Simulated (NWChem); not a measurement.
# C2H3N (isocyanomethane) at TDA-PBE0/6-31G(d) (spherical functions)

Aim: the vertical excitations of C2H3N (isocyanomethane). 

The results are computed with NWChem 7.3.0.

4 further runs of the same task are left out: 4 set aside as unsound or not needed.

**1. Starting point**

C2H3N has 6 atoms, charge 0, and is taken as a singlet. SMILES: `[C-]#[N+]C`. The coordinates come from a PBE0-D4/def2-TZVP relaxation.

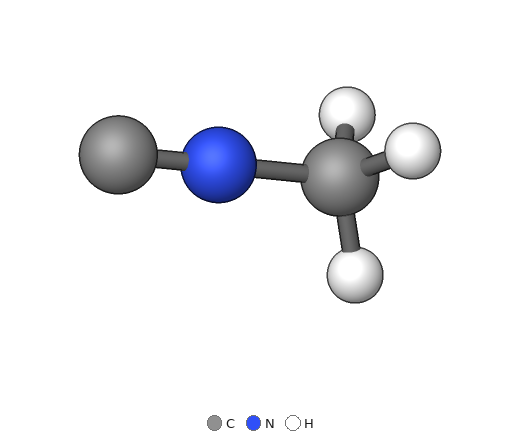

Viewed from a chosen angle; carbon grey, nitrogen blue, hydrogen white.

**2. The vertical excitations at TDA-PBE0/6-31G(d) (spherical functions)**

Input file c2h3n.nw:

```
start c2h3n
memory stack 880 mb heap 220 mb global 1100 mb

geometry units angstroms noautosym nocenter noautoz
   C        0.799440      -1.723200       0.884040
   N        0.355210      -0.765800       0.392860
   C       -0.182520       0.393390      -0.201820
   H       -1.130780       0.156250      -0.686030
   H        0.510850       0.783150      -0.948300
   H       -0.352210       1.156210       0.559240
end

basis spherical bse
   * library 6-31G*
end

dft
   xc pbe0
   grid fine
   convergence energy 1e-08
   maxiter 100
   mulliken
   noprint "final vectors analysis"
end

tddft
   cis
   nroots 4
   notriplet
end

task tddft energy
```

Started as:

```bash
nwchem c2h3n.nw > c2h3n.out
```

**Question.** What will come out? Wanted: ground-state or mean-field energy; dipole moment; lowest singlet excitation energy.

Answer, from the run:

Level: TDA-PBE0/6-31G* (spherical functions).

| quantity | value |
| --- | --- |
| ground-state or mean-field energy | -132.54858 Eh |
| dipole moment (of the density that the program reports) | 3.68 D |
| lowest singlet excitation energy | 8.25 eV |

**Reading.** The brightest of the 4 transitions from the ground state lies at 8.57 eV (145 nm, f = 0.182, degenerate roots summed); the lowest, at 8.25 eV, has f = 0.000. The basis has no diffuse functions, so Rydberg states are missing or pushed up, and the true lowest state may lie lower. Mulliken charges run from -0.41 on C3 to +0.22 on H4. Experiment gives 3.85 D for the dipole moment (NIST CCCBDB), so the computed value is 0.17 D (4 %) too low.

**Sources of the measured values.**

From NIST CCCBDB, for the gas: dipole moment 3.85 D.

The NWChem run behind this (6 atoms in its input) took 17 s of wall time on one thread of Intel Xeon 6975P-C (Granite Rapids). The host was shared, so the time is rough.
